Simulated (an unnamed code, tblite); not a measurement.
# Co(NH2)2 (CoN2H4): spin states and exact exchange

Is the quartet the ground state of Co(NH2)2 (CoN2H4)? Other spin states are computed and compared level by level.

The runs use the unnamed code, Gaussian basis; as each input shows.

Plan: doublet, relaxed (GFN1-xTB, GFN2-xTB, PBE0-D4/def2-TZVP, PBE-D4/def2-TZVP, r2SCAN-D4/def2-TZVP, r2SCAN0-D4/def2-TZVP, ωB97M-V/def2-TZVP, r2SCANh-D4/def2-TZVP, LDA/def2-TZVP, PBE-QIDH/def2-TZVP, B2PLYP/def2-TZVP, BLYP-D4/def2-TZVP, B97M-V/def2-TZVP, ωB97X-V/def2-TZVP, HF/def2-TZVP, revPBE-D4/def2-TZVP, B3LYP-D4/def2-TZVP, BHLYP-D4/def2-TZVP, CAM-B3LYP-D4/def2-TZVP, HSE06-D4/def2-TZVP, LC-ωPBE/def2-TZVP, PBE+5HF/def2-TZVP, PBE+10HF/def2-TZVP, PBE+15HF/def2-TZVP, PBE+35HF/def2-TZVP, PBE+50HF/def2-TZVP, HF/STO-3G, CCSD(T)/def2-TZVP, RPA/def2-TZVP); the quartet's energies come from earlier runs.

**1. The structure**

The geometry is that of the quartet, from an earlier relaxation (PBE0-D4/def2-TZVP).

7 atoms, charge 0, spin multiplicity 4.

Atoms are counted from 1 here; the program's logs count them from 0.

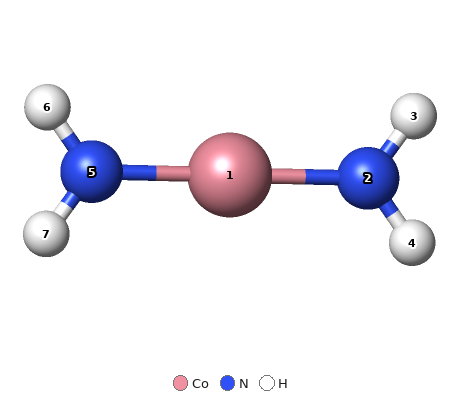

The geometry (cobalt pink, nitrogen blue, hydrogen white); atoms are numbered from 1 in the order of the file.

Formally the metal is d7. No spin-orbit coupling is included.

**2. Relaxing the doublet**

File in.yaml:

```yaml
crystal:
  periodic: [false, false, false]
  atoms:
    - {symbol: Co, position_ang: [0.003223, -0.003458, -0.000032]}
    - {symbol: N, position_ang: [0.006982, -0.016662, 1.816431]}
    - {symbol: H, position_ang: [0.623062, 0.520091, 2.408842]}
    - {symbol: H, position_ang: [-0.616569, -0.552442, 2.402257]}
    - {symbol: N, position_ang: [-0.001805, 0.012110, -1.816486]}
    - {symbol: H, position_ang: [0.613369, 0.555188, -2.404003]}
    - {symbol: H, position_ang: [-0.628261, -0.514838, -2.407009]}
basis:
  gaussian: {orbitals: def2-TZVP}
magnetization: {spin_polarized: true, initial_magnetization: 1}
hamiltonian: {xc: pbe0, dispersion: d4}
scf: {lower_state_search: "off"}
output: {orbitals: {seedname: orbitals}}
relax: {f_tol: 0.02, max_steps: 100}
```

The run is started by

```sh
$ dft run in.yaml --threads 2 --pin off --events-out ev --progress --plain --max-ram 4352MiB
```

Standard output:

```text
Functional definition: PBE0
  name "PBE0"
  cite "Adamo & Barone, J. Chem. Phys. 110, 6158 (1999) doi:10.1063/1.478522"
  cite "Perdew, Burke & Ernzerhof, Phys. Rev. Lett. 77, 3865 (1996) doi:10.1103/PhysRevLett.77.3865"
  parent pbe
  parameter a = 0.25
  parameter kappa = 0.804
  parameter beta = 0.06672455060314922
  exchange = (1 - a)*pbe_x(kappa = kappa, mu = beta*pi^2/3) + a*exact_x
  correlation = pbe_c(beta = beta)
these checks for a lower state are left out or cut short: stability, starts, cluster_reference, orbital_swaps, neighbouring_geometries, increment
1021 factors; their error is unknown
mean field evaluation 1: about -40650.1244 eV, gradient 5.9e1 eV
mean field evaluation 2: about -40625.2843 eV, gradient 1.1e2 eV
mean field evaluation 4: about -40661.0383 eV, gradient 1.9e1 eV
mean field evaluation 8: about -40662.2987 eV, gradient 2.4e0 eV
mean field evaluation 16: about -40663.5304 eV, gradient 1.6e-1 eV
mean field -40663.67133194 eV, -1494.3623586225 hartree, gradient 2.7e-6 eV, S^2 1.504224; 0 other end points of the search recorded, 0 dependent functions left out
the calculation of the forces begins
reference -40663.67136515 eV, -1494.3623598430 hartree; 23, 22 occupied and 108, 109 virtual orbitals, 1021 factors
relax step   1: F+E_penalty+E_count = -40663.74479268 eV  Δ(F+E_penalty+E_count) = +0.000e0 eV  max|allowed force component| = 6.660e-1 eV/Å  Δτ_max = 0.0000 Å  (109 SCF iters, accepted)
these checks for a lower state are left out or cut short: stability, starts, cluster_reference, orbital_swaps, neighbouring_geometries, increment
1021 factors; their error is unknown
mean field evaluation 32: about -40663.6640 eV, gradient 6.9e-4 eV
mean field -40663.66394683 eV, -1494.3620872245 hartree, gradient 1.8e-6 eV, S^2 1.483939; 0 other end points of the search recorded, 0 dependent functions left out
the calculation of the forces begins
reference -40663.66397987 eV, -1494.3620884387 hartree; 23, 22 occupied and 108, 109 virtual orbitals, 1021 factors
relax step   2: F+E_penalty+E_count = -40663.73776369 eV  Δ(F+E_penalty+E_count) = +7.029e-3 eV  max|allowed force component| = 3.859e-1 eV/Å  Δτ_max = 0.0912 Å  (71 SCF iters, rejected (line search))
these checks for a lower state are left out or cut short: stability, starts, cluster_reference, orbital_swaps, neighbouring_geometries, increment
1021 factors; their error is unknown
mean field -40663.68389464 eV, -1494.3628202931 hartree, gradient 2.8e-6 eV, S^2 1.470894; 0 other end points of the search recorded, 0 dependent functions left out
the calculation of the forces begins
reference -40663.68392782 eV, -1494.3628215124 hartree; 23, 22 occupied and 108, 109 virtual orbitals, 1021 factors
relax step   3: F+E_penalty+E_count = -40663.75790026 eV  Δ(F+E_penalty+E_count) = -1.311e-2 eV  max|allowed force component| = 2.753e-1 eV/Å  Δτ_max = 0.0444 Å  (57 SCF iters, accepted)
these checks for a lower state are left out or cut short: stability, starts, cluster_reference, orbital_swaps, neighbouring_geometries, increment
1021 factors; their error is unknown
mean field -40663.68677613 eV, -1494.3629261858 hartree, gradient 3.6e-6 eV, S^2 1.459890; 0 other end points of the search recorded, 0 dependent functions left out
the calculation of the forces begins
reference -40663.68680930 eV, -1494.3629274049 hartree; 23, 22 occupied and 108, 109 virtual orbitals, 1021 factors
relax step   4: F+E_penalty+E_count = -40663.76095821 eV  Δ(F+E_penalty+E_count) = -3.058e-3 eV  max|allowed force component| = 1.797e-1 eV/Å  Δτ_max = 0.0471 Å  (65 SCF iters, accepted)
these checks for a lower state are left out or cut short: stability, starts, cluster_reference, orbital_swaps, neighbouring_geometries, increment
1021 factors; their error is unknown
mean field evaluation 64: about -40663.6878 eV, gradient 2.4e-6 eV
mean field -40663.68775561 eV, -1494.3629621813 hartree, gradient 2.4e-6 eV, S^2 1.453601; 0 other end points of the search recorded, 0 dependent functions left out
the calculation of the forces begins
reference -40663.68778883 eV, -1494.3629634020 hartree; 23, 22 occupied and 108, 109 virtual orbitals, 1021 factors
relax step   5: F+E_penalty+E_count = -40663.76205203 eV  Δ(F+E_penalty+E_count) = -1.094e-3 eV  max|allowed force component| = 1.942e-1 eV/Å  Δτ_max = 0.0343 Å  (63 SCF iters, accepted)
these checks for a lower state are left out or cut short: stability, starts, cluster_reference, orbital_swaps, neighbouring_geometries, increment
1021 factors; their error is unknown
mean field -40663.68887751 eV, -1494.3630034101 hartree, gradient 1.8e-6 eV, S^2 1.451790; 0 other end points of the search recorded, 0 dependent functions left out
the calculation of the forces begins
reference -40663.68891075 eV, -1494.3630046318 hartree; 23, 22 occupied and 108, 109 virtual orbitals, 1021 factors
relax step   6: F+E_penalty+E_count = -40663.76322603 eV  Δ(F+E_penalty+E_count) = -1.174e-3 eV  max|allowed force component| = 6.080e-3 eV/Å  Δτ_max = 0.0173 Å  (68 SCF iters, accepted)
Total energy: -40663.76325927 eV, -1494.3657368895 hartree
Atom 0 at    -0.009702     0.011154     0.000108 Å, force     0.000523    -0.001850    -0.004863 eV/Å
Atom 1 at     0.004555    -0.014255     1.786350 Å, force     0.000964    -0.000867    -0.002072 eV/Å
Atom 2 at     0.626675     0.514376     2.382786 Å, force    -0.000957    -0.000470     0.001984 eV/Å
Atom 3 at    -0.610882    -0.556189     2.377775 Å, force    -0.000211     0.002228     0.001207 eV/Å
Atom 4 at    -0.009490     0.019838    -1.786414 Å, force    -0.001336    -0.002198     0.006080 eV/Å
Atom 5 at     0.619139     0.546680    -2.377504 Å, force    -0.000710     0.001516    -0.002452 eV/Å
Atom 6 at    -0.620294    -0.521615    -2.383101 Å, force     0.001728     0.001639     0.000116 eV/Å
Dipole moment:     0.003159    -0.003579     0.002449 e Å
Checks for a lower state left out: stability, starts, cluster_reference, orbital_swaps, neighbouring_geometries, increment
```

Run time: 15 s. Hardware: 2 threads of Intel Xeon 6975P-C, shared host.

Along the way: (the energy doesn't fall at every step)

| step | energy from step 1 (eV) | largest force component (eV/Å) |
| --- | --- | --- |
| 1 | 0.0000 | 0.6660 |
| 2 | 0.0070 | 0.3859 |
| 3 | -0.0131 | 0.2753 |
| 4 | -0.0162 | 0.1797 |
| 5 | -0.0173 | 0.1942 |
| 6 | -0.0184 | 0.0061 |

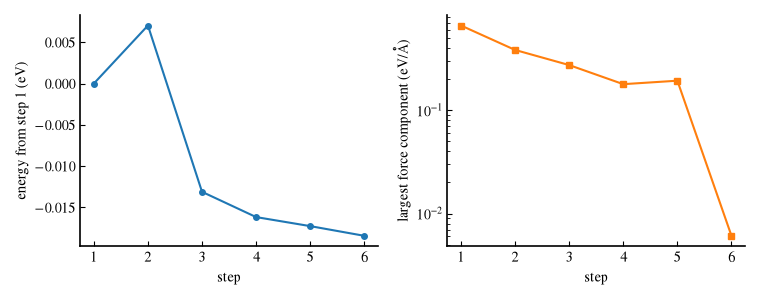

Energy and force, step by step.

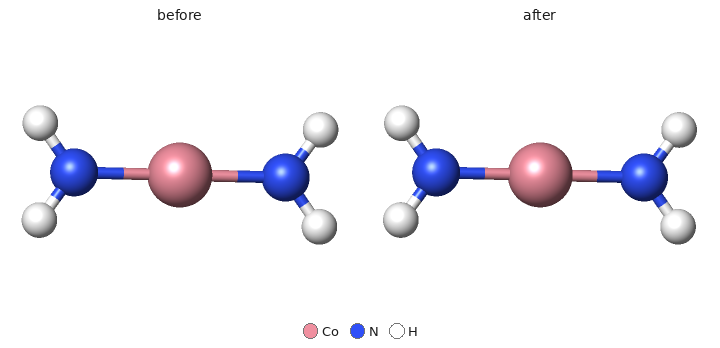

The geometry before (left) and after (right).

Distances of close pairs at the start and the end, largest changes first:

| bond | before (Å) | after (Å) | change (Å) |
| --- | --- | --- | --- |
| Co1–N2 | 1.817 | 1.786 | -0.030 |
| Co1–N5 | 1.817 | 1.787 | -0.030 |
| N2–H3 | 1.009 | 1.011 | +0.002 |
| N5–H6 | 1.009 | 1.011 | +0.002 |
| N5–H7 | 1.009 | 1.011 | +0.002 |
| N2–H4 | 1.009 | 1.011 | +0.002 |

**3. Doublet, first pass, PBE0-D4/def2-SVP**

start.molden holds the orbitals of an earlier run on this state, given as this run's starting guess.

File in.yaml:

```yaml
crystal:
  periodic: [false, false, false]
  atoms:
    - {symbol: Co, position_ang: [-0.009702, 0.011154, 0.000108]}
    - {symbol: N, position_ang: [0.004555, -0.014255, 1.786350]}
    - {symbol: H, position_ang: [0.626675, 0.514376, 2.382786]}
    - {symbol: H, position_ang: [-0.610882, -0.556189, 2.377775]}
    - {symbol: N, position_ang: [-0.009490, 0.019838, -1.786414]}
    - {symbol: H, position_ang: [0.619139, 0.546680, -2.377504]}
    - {symbol: H, position_ang: [-0.620294, -0.521615, -2.383101]}
basis:
  gaussian: {orbitals: def2-SVP, initial_orbitals: start.molden}
magnetization: {spin_polarized: true, initial_magnetization: 1}
hamiltonian: {xc: pbe0, dispersion: d4}
output: {orbitals: {seedname: orbitals}}
```

Same command.

Standard output, shortened:

```text
Functional definition: PBE0
  name "PBE0"
  cite "Adamo & Barone, J. Chem. Phys. 110, 6158 (1999) doi:10.1063/1.478522"
  cite "Perdew, Burke & Ernzerhof, Phys. Rev. Lett. 77, 3865 (1996) doi:10.1103/PhysRevLett.77.3865"
  parent pbe
[...]
827 factors; integrals over basis functions are off by at most 7.5e-4 eV
[...]
mean field -40654.54748668 eV, -1494.0270634933 hartree, gradient 5.6e-6 eV, S^2 1.422894; 9 other end points of the search recorded, 0 dependent functions left out
reference -40654.54752609 eV, -1494.0270649417 hartree; 23, 22 occupied and 56, 57 virtual orbitals, 827 factors
Total energy: -40654.62187461 eV, -1494.0297971994 hartree
```

It took 11 s on 2 threads of Intel Xeon 6975P-C, shared host.

From the report: HOMO -5.81 eV, LUMO -1.94 eV (over both spins); ⟨S²⟩ 1.423 (pure: 0.75). Doubts: spin contamination.

**4. Doublet, GFN1-xTB**

Tight binding, by tblite at 300 K electronic temperature and without a spin-polarisation term:

```python
tblite.interface.Calculator('GFN1-xTB', numbers, positions, charge=0, uhf=1).singlepoint()
```

Energy -326.6284 eV.

**5. Doublet, GFN2-xTB**

Tight binding, by tblite at 300 K electronic temperature and without a spin-polarisation term:

```python
tblite.interface.Calculator('GFN2-xTB', numbers, positions, charge=0, uhf=1).singlepoint()
```

Energy -311.2213 eV.

**6. Doublet, PBE0-D4/def2-TZVP**

Changes to in.yaml since step 3:

```diff
@@ -11,5 +11,6 @@
 basis:
-  gaussian: {orbitals: def2-SVP, initial_orbitals: start.molden}
+  gaussian: {orbitals: def2-TZVP, initial_orbitals: start.molden}
 magnetization: {spin_polarized: true, initial_magnetization: 1}
 hamiltonian: {xc: pbe0, dispersion: d4}
+scf: {omitted_lower_state_checks: [starts]}
 output: {orbitals: {seedname: orbitals}}
```

The command is unchanged.

Standard output, shortened:

```text
Functional definition: PBE0
  name "PBE0"
  cite "Adamo & Barone, J. Chem. Phys. 110, 6158 (1999) doi:10.1063/1.478522"
  cite "Perdew, Burke & Ernzerhof, Phys. Rev. Lett. 77, 3865 (1996) doi:10.1103/PhysRevLett.77.3865"
  parent pbe
[...]
1021 factors; their error is unknown
[...]
mean field -40663.68887750 eV, -1494.3630034100 hartree, gradient 7.8e-6 eV, S^2 1.451790; 0 other end points of the search recorded, 0 dependent functions left out
reference -40663.68891075 eV, -1494.3630046317 hartree; 23, 22 occupied and 108, 109 virtual orbitals, 1021 factors
Total energy: -40663.76325927 eV, -1494.3657368894 hartree
Checks for a lower state left out: starts
```

It took 7 s on 2 threads of Intel Xeon 6975P-C, shared host.

HOMO -6.28 eV, LUMO -2.36 eV (over both spins); ⟨S²⟩ 1.452 (pure: 0.75). Doubts: spin contamination.

**7. Doublet, PBE-D4/def2-TZVP**

Changes to in.yaml since step 6:

```diff
@@ -13,3 +13,3 @@
 magnetization: {spin_polarized: true, initial_magnetization: 1}
-hamiltonian: {xc: pbe0, dispersion: d4}
+hamiltonian: {xc: pbe, dispersion: d4}
 scf: {omitted_lower_state_checks: [starts]}
```

Launched as before.

Standard output, shortened:

```text
Functional definition: PBE
  name "PBE"
  cite "Perdew, Burke & Ernzerhof, Phys. Rev. Lett. 77, 3865 (1996) doi:10.1103/PhysRevLett.77.3865"
  parent pbe
[...]
940 factors; their error is unknown
[...]
mean field -40664.18142550 eV, -1494.3811042150 hartree, gradient 5.4e-6 eV, S^2 0.884358; 0 other end points of the search recorded, 0 dependent functions left out
reference -40664.18146949 eV, -1494.3811058316 hartree; 23, 22 occupied and 108, 109 virtual orbitals, 940 factors
Total energy: -40664.27006733 eV, -1494.3843617423 hartree
Checks for a lower state left out: starts
```

Wall time 3.8 s (2 threads of Intel Xeon 6975P-C, shared host).

HOMO -4.28 eV, LUMO -3.83 eV (over both spins); ⟨S²⟩ 0.884 (pure: 0.75).

**8. Doublet, r2SCAN-D4/def2-TZVP**

Changes to in.yaml since step 7:

```diff
@@ -13,3 +13,3 @@
 magnetization: {spin_polarized: true, initial_magnetization: 1}
-hamiltonian: {xc: pbe, dispersion: d4}
+hamiltonian: {xc: r2scan, dispersion: d4}
 scf: {omitted_lower_state_checks: [starts]}
```

Same command.

Standard output, shortened:

```text
Functional definition: r2SCAN
  name "r2SCAN"
  cite "Furness, Kaplan, Ning, Perdew & Sun, J. Phys. Chem. Lett. 11, 8208 (2020) doi:10.1021/acs.jpclett.0c02405"
  cite "Furness, Kaplan, Ning, Perdew & Sun, J. Phys. Chem. Lett. 11, 9248 (2020) doi:10.1021/acs.jpclett.0c03077"
  parent r2scan
[...]
940 factors; their error is unknown
[...]
mean field -40671.88420607 eV, -1494.6641761799 hartree, gradient 8.9e-6 eV, S^2 1.289300; 0 other end points of the search recorded, 0 dependent functions left out
reference -40671.88422477 eV, -1494.6641768671 hartree; 23, 22 occupied and 108, 109 virtual orbitals, 940 factors
Total energy: -40671.90538039 eV, -1494.6649543217 hartree
Checks for a lower state left out: starts
```

It took 11 s on 2 threads of Intel Xeon 6975P-C, shared host.

Report: HOMO -4.72 eV, LUMO -3.61 eV (over both spins); ⟨S²⟩ 1.289 (pure: 0.75). Doubts: spin contamination.

**9. Doublet, r2SCAN0-D4/def2-TZVP**

Changes to in.yaml since step 8:

```diff
@@ -13,3 +13,3 @@
 magnetization: {spin_polarized: true, initial_magnetization: 1}
-hamiltonian: {xc: r2scan, dispersion: d4}
+hamiltonian: {xc: {name: r2SCAN0}, dispersion: d4}
 scf: {omitted_lower_state_checks: [starts]}
```

Launched as before.

Standard output, shortened:

```text
Functional definition: r2SCAN0
  name "r2SCAN0"
  cite "Bursch, Neugebauer, Ehlert & Grimme, J. Chem. Phys. 156, 134105 (2022) doi:10.1063/5.0086040"
  cite "Furness, Kaplan, Ning, Perdew & Sun, J. Phys. Chem. Lett. 11, 8208 (2020) doi:10.1021/acs.jpclett.0c02405"
  cite "Furness, Kaplan, Ning, Perdew & Sun, J. Phys. Chem. Lett. 11, 9248 (2020) doi:10.1021/acs.jpclett.0c03077"
  parent r2scan
[...]
1021 factors; their error is unknown
[...]
mean field -40669.76569903 eV, -1494.5863224822 hartree, gradient 2.8e-6 eV, S^2 1.617563; 0 other end points of the search recorded, 0 dependent functions left out
reference -40669.76571294 eV, -1494.5863229931 hartree; 23, 22 occupied and 108, 109 virtual orbitals, 1021 factors
Total energy: -40669.79074855 eV, -1494.5872430349 hartree
Checks for a lower state left out: starts
```

It took 19 s on 2 threads of Intel Xeon 6975P-C, shared host.

From the report: HOMO -6.40 eV, LUMO -2.04 eV (over both spins); ⟨S²⟩ 1.618 (pure: 0.75). Doubts: spin contamination.

[end of part 1 of 3]
